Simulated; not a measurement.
Run report: C₂H₆F₃GaO (charge −1), single-point calculation

C₂H₆F₃GaO (Ga(OMe2)F3), charge −1, multiplicity 2, computed with UKS PBE-D4/def2-TZVPD.

The geometry comes from this level: PBE-D4/def2-SVP.

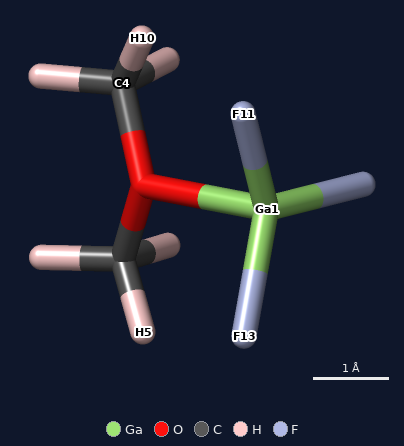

*The structure as given in the input (stick view, seen at a tilt; atoms are numbered from 1 in the order of the input). Sticks mark near contacts.*

## Input file
```yaml
crystal:
  periodic: [false, false, false]
  atoms:
    - {symbol: Ga, position_ang: [0.184314, -0.322580, -1.803679]}
    - {symbol: O, position_ang: [0.141478, -0.240529, 0.230840]}
    - {symbol: C, position_ang: [-1.125091, -0.489084, 0.864631]}
    - {symbol: C, position_ang: [0.980210, 0.743981, 0.859294]}
    - {symbol: H, position_ang: [-1.615696, -1.272481, 0.258323]}
    - {symbol: H, position_ang: [-1.743294, 0.433976, 0.878586]}
    - {symbol: H, position_ang: [-0.952884, -0.852929, 1.898578]}
    - {symbol: H, position_ang: [0.477518, 1.734685, 0.873078]}
    - {symbol: H, position_ang: [1.217344, 0.418020, 1.893019]}
    - {symbol: H, position_ang: [1.901121, 0.787436, 0.249341]}
    - {symbol: F, position_ang: [1.942167, -0.272787, -2.001944]}
    - {symbol: F, position_ang: [-0.687270, 1.164030, -2.204879]}
    - {symbol: F, position_ang: [-0.719928, -1.831728, -1.995179]}
basis:
  gaussian: {orbitals: def2-TZVPD, initial_orbitals: start.molden}
total_charge: -1
magnetization: {spin_polarized: true, initial_magnetization: 1}
hamiltonian: {xc: pbe, dispersion: d4}
scf: {omitted_lower_state_checks: [starts]}
output: {orbitals: {seedname: orbitals}}
```

Run on 4 threads of Arm Neoverse V2, 23 GiB of memory available, shared host.

Run as:
```bash
dft run in.yaml --threads 4 --pin off --events-out ev --progress --plain --max-ram 4787MiB
```

## The program's output
```
Functional definition: PBE
  name "PBE"
  cite "Perdew, Burke & Ernzerhof, Phys. Rev. Lett. 77, 3865 (1996) doi:10.1103/PhysRevLett.77.3865"
  parent pbe
  parameter kappa = 0.804
  parameter beta = 0.06672455060314922
  exchange = pbe_x(kappa = kappa, mu = beta*pi^2/3)
  correlation = pbe_c(beta = beta)
these checks for a lower state are left out or cut short: starts
1805 factors; their error is unknown
mean field evaluation 1: about -64735.6225 eV, gradient 1.0e1 eV
mean field evaluation 2: about -64735.8573 eV, gradient 2.6e-1 eV
mean field evaluation 4: about -64735.7965 eV, gradient 9.9e-3 eV
mean field evaluation 8: about -64735.7965 eV, gradient 1.1e-5 eV
mean field -64735.79650857 eV, -2378.9966421910 hartree, gradient 1.1e-5 eV, S^2 0.750376; 0 other end points of the search recorded, 0 dependent functions left out
reference -64735.79656738 eV, -2378.9966443522 hartree; 43, 42 occupied and 299, 300 virtual orbitals, 1805 factors
Total energy: -64736.10703223 eV, -2379.0080537250 hartree
Checks for a lower state left out: starts
```

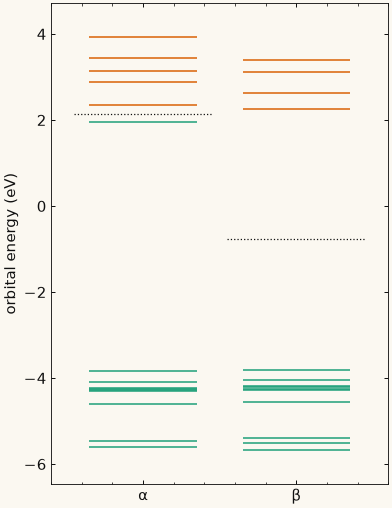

*Orbital energies near the frontier for α and β spins; the dotted line parts filled from empty levels, and levels within 0.02 eV of each other stand side by side.*

α: highest filled 1.95 eV, lowest empty 2.34 eV, 0.39 eV apart; β: highest filled −3.80 eV, lowest empty 2.25 eV, 6.05 eV apart.

## Key numbers

```tsv
quantity	value
outcome	converged
total energy	−64736.1070 eV
mean-field energy	−64735.7966 eV
dispersion energy	−0.3105 eV
⟨S²⟩	0.750
SCF solution under orbital rotations	stable
HOMO (either spin)	1.95 eV
LUMO (either spin)	2.25 eV
wall time	13 s (CPU time 46 s)
peak memory	0.76 GiB
```

## Notes

The highest filled orbital lies above zero: either the extra electron isn't bound at this level, or the self-interaction error of the functional lifts the level.
